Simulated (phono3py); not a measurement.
# Lattice thermal conductivity of CdS from first principles

Greenockite (CdS, space group P6₃mc, No. 186), a = 4.165 Å and c = 6.768 Å. r²SCAN force constants from the unnamed code, conductivity by phono3py; third-order terms from a 3 × 3 × 2 supercell, between atoms up to 4.4 Å apart, 13 × 13 × 7 phonon wavevectors.

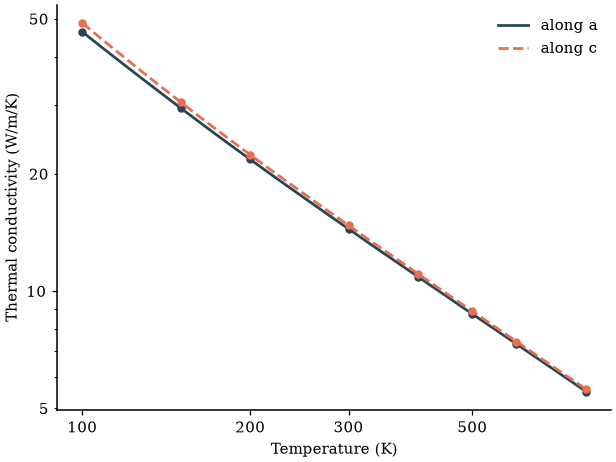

At 300 K the lattice conducts 14 W/m/K along a and 15 W/m/K along c. From 300 K up the conductivity along a falls as T to the power −0.98, close to the 1/T that scattering between three phonons gives. Three-phonon scattering and scattering by natural isotopes are included in the relaxation-time approximation, which counts normal processes as resistive and so tends to lie low. Four-phonon processes, which would lower the values, aren't included, nor are surfaces and defects, which limit real samples at low temperature.

Values given without a source come from calculations.

Measured cost: 8.9 s on 8 threads of Intel Xeon at 2.70GHz, shared host (phono3py, three-phonon scattering from given force constants, r2SCAN, CdS, 4 atoms in the unit cell, supercell 3×3×2, third-order supercell 3×3×2, dense mesh 13×13×7). The earlier runs whose files it reads are not counted.
